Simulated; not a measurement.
**Ionising germanium step by step, Ge to Ge¹⁵⁺**

Aim: the successive ionisation energies of germanium, each ion in the ground configuration that NIST lists, set against the tabulated values. Each value is a difference of total energies (Δ-SCF).

Program: a radial shooting solver on a logarithmic mesh, Libxc functionals. Level of theory: Dirac Kohn-Sham, relativistic LDA (MacDonald-Vosko exchange, VWN5 correlation), spin-unpolarised, spherical densities, finite nucleus; open shells fill j = l - 1/2 first. These are calculated values, not measurements, unless marked.

### 1 The atom as given

```
element             : germanium (Z = 32)
charges             : 0 to 15
first configuration : [Ar] 3d10 4s2 4p2
last configuration  : [Ne] 3s2 3p5
```

### 2 Ge, [Ar] 3d10 4s2 4p2

Settings of this run:

```text
Z 32
configuration [Ar] 3d10 4s2 4p2
relativity Dirac
functional lda_x_rel,vwn5
spin unpolarised
j_filling energy
nucleus finite rms 4.0742 fm
c 137.035999084
```

### 3 Ge⁺, [Ar] 3d10 4s2 4p1

Settings, as their differences from step 2:

```diff
@@ -1,3 +1,3 @@
 Z 32
-configuration [Ar] 3d10 4s2 4p2
+configuration [Ar] 3d10 4s2 4p1
 relativity Dirac
```

### 4 Ge²⁺, [Ar] 3d10 4s2

Settings, as their differences from step 3:

```diff
@@ -1,3 +1,3 @@
 Z 32
-configuration [Ar] 3d10 4s2 4p1
+configuration [Ar] 3d10 4s2
 relativity Dirac
```

### 5 Ge³⁺, [Ar] 3d10 4s1

Settings, as their differences from step 4:

```diff
@@ -1,3 +1,3 @@
 Z 32
-configuration [Ar] 3d10 4s2
+configuration [Ar] 3d10 4s1
 relativity Dirac
```

### 6 Ge⁴⁺, [Ar] 3d10

Settings, as their differences from step 5:

```diff
@@ -1,3 +1,3 @@
 Z 32
-configuration [Ar] 3d10 4s1
+configuration [Ar] 3d10
 relativity Dirac
```

### 7 Ge⁵⁺, [Ar] 3d9

Settings, as their differences from step 6:

```diff
@@ -1,3 +1,3 @@
 Z 32
-configuration [Ar] 3d10
+configuration [Ar] 3d9 4s0 4p0
 relativity Dirac
```

### 8 Ge⁶⁺, [Ar] 3d8

Settings, as their differences from step 7:

```diff
@@ -1,3 +1,3 @@
 Z 32
-configuration [Ar] 3d9 4s0 4p0
+configuration [Ar] 3d8
 relativity Dirac
```

### 9 Ge⁷⁺, [Ar] 3d7

Settings, as their differences from step 8:

```diff
@@ -1,3 +1,3 @@
 Z 32
-configuration [Ar] 3d8
+configuration [Ar] 3d7
 relativity Dirac
```

### 10 Ge⁸⁺, [Ar] 3d6

Settings, as their differences from step 9:

```diff
@@ -1,3 +1,3 @@
 Z 32
-configuration [Ar] 3d7
+configuration [Ar] 3d6
 relativity Dirac
```

### 11 Ge⁹⁺, [Ar] 3d5

Settings, as their differences from step 10:

```diff
@@ -1,3 +1,3 @@
 Z 32
-configuration [Ar] 3d6
+configuration [Ar] 3d5 4s0 4p0
 relativity Dirac
```

### 12 Ge¹⁰⁺, [Ar] 3d4

Settings, as their differences from step 11:

```diff
@@ -1,3 +1,3 @@
 Z 32
-configuration [Ar] 3d5 4s0 4p0
+configuration [Ar] 3d4
 relativity Dirac
```

### 13 Ge¹¹⁺, [Ar] 3d3

Settings, as their differences from step 12:

```diff
@@ -1,3 +1,3 @@
 Z 32
-configuration [Ar] 3d4
+configuration [Ar] 3d3
 relativity Dirac
```

### 14 Ge¹²⁺, [Ar] 3d2

Settings, as their differences from step 13:

```diff
@@ -1,3 +1,3 @@
 Z 32
-configuration [Ar] 3d3
+configuration [Ar] 3d2 4s0 4p0
 relativity Dirac
```

### 15 Ge¹³⁺, [Ar] 3d1

Settings, as their differences from step 14:

```diff
@@ -1,3 +1,3 @@
 Z 32
-configuration [Ar] 3d2 4s0 4p0
+configuration [Ar] 3d1
 relativity Dirac
```

### 16 Ge¹⁴⁺, [Ar]

Settings, as their differences from step 15:

```diff
@@ -1,3 +1,3 @@
 Z 32
-configuration [Ar] 3d1
+configuration [Ar]
 relativity Dirac
```

### 17 Ge¹⁵⁺, [Ne] 3s2 3p5

Settings, as their differences from step 16:

```diff
@@ -1,3 +1,3 @@
 Z 32
-configuration [Ar]
+configuration [Ne] 3s2 3p5 4s0 3d0
 relativity Dirac
```

Q: Predict the outcome of this session. Wanted: for each run, species; configuration; Δ-SCF; −ε(HOMO); NIST; error.

As calculated:

```csv
species,configuration,Δ-SCF (eV),−ε(HOMO) (eV),NIST (eV),error (%)
Ge,[Ar] 3d10 4s2 4p2,7.723,4.102,7.899 (exp.),-2.2
Ge⁺,[Ar] 3d10 4s2 4p1,15.881,11.597,15.935 (exp.),-0.3
Ge²⁺,[Ar] 3d10 4s2,35.179,29.598,34.058 (exp.),+3.3
Ge³⁺,[Ar] 3d10 4s1,46.603,40.851,45.716 (exp.),+1.9
Ge⁴⁺,[Ar] 3d10,91.084,78.162,90.50 (exp.),+0.6
Ge⁵⁺,[Ar] 3d9,118.46,104.40,115.9 (semi-emp.),+2.2
Ge⁶⁺,[Ar] 3d8,147.99,132.87,145 (theory),+2.1
Ge⁷⁺,[Ar] 3d7,179.53,163.43,176 (theory),+1.8
Ge⁸⁺,[Ar] 3d6,213.00,195.95,213 (theory),+0.2
Ge⁹⁺,[Ar] 3d5,248.29,230.34,252 (theory),-1.5
Ge¹⁰⁺,[Ar] 3d4,286.30,267.43,286 (theory),+0.1
Ge¹¹⁺,[Ar] 3d3,325.19,305.46,326 (theory),-0.2
Ge¹²⁺,[Ar] 3d2,365.74,345.19,367 (theory),-0.3
Ge¹³⁺,[Ar] 3d1,407.91,386.56,407 (theory),+0.2
Ge¹⁴⁺,[Ar],528.34,508.04,528 (semi-emp.),+0.1
```

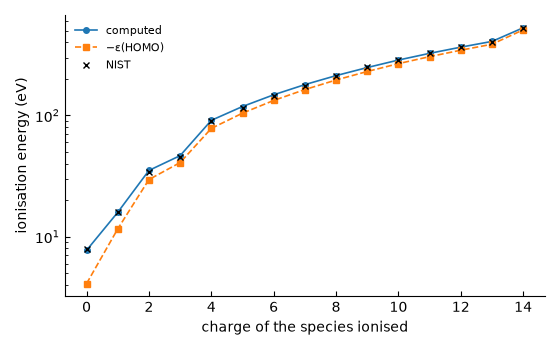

Ionisation energy against charge, on a logarithmic scale.

In words: Reference values: NIST Atomic Spectra Database (exp. measured, semi-emp. semi-empirical, theory a theoretical value adopted there). The steepest step, after dividing by the final charge, comes at Ge⁴⁺ in [Ar] 3d10, where the value goes from 46.603 to 91.084 eV. There the highest level belongs to another shell. The Δ-SCF values miss the measured or semi-empirical entries by +0.8 % in the signed mean; the largest miss is +3.3 % (Ge²⁺). Minus the highest eigenvalue gives 53 to 96 % of the Δ-SCF value along the ladder. Spin polarisation and multiplet splitting are left out, so open shells lie too high by an amount that depends on their filling.

**Sources of the measured values.**

NIST Atomic Spectra Database reports: ionisation energy of Ge 7.89944 eV; ionisation energy of Ge⁺ 15.9346 eV; ionisation energy of Ge²⁺ 34.0576 eV; ionisation energy of Ge³⁺ 45.7155 eV; ionisation energy of Ge⁴⁺ 90.5 ± 0.019 eV.

Cost: 16 timed runs behind this took 0.05 to 2.6 s of wall time each (median 0.07 s), on one thread (processor not recorded).
